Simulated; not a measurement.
# Band structure of WS₂

Two layers of WS₂, with a = 3.153 Å in the plane. These bands were computed with PBE and spin–orbit coupling (a plane-wave cutoff of 420 eV and 12 × 12 × 1 k-points). Dots are the computed points. Zero is the top of the valence band.

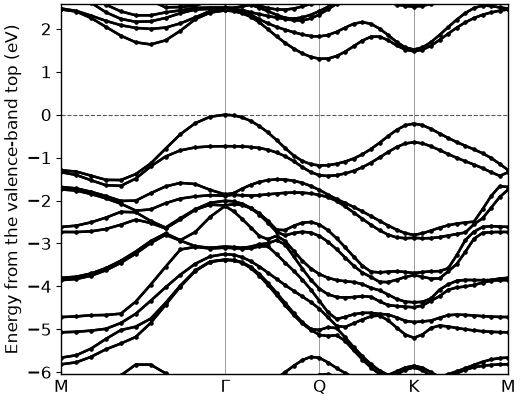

On the lines shown, the highest filled state is at Γ, the lowest empty one at Q. The gap between them is 1.30 eV and indirect; the smallest vertical gap is 1.69 eV, at K. PBE as a rule gives too small a gap, so the measured one is probably larger.

Cost of the run (SCF and bands, PBE+D3(BJ), spin-orbit, WS2, 6 atoms, k-mesh 12×12×1, cutoff 420 eV): 37 s of wall time on 4 threads of Intel Xeon 6975P-C (Granite Rapids), shared host.
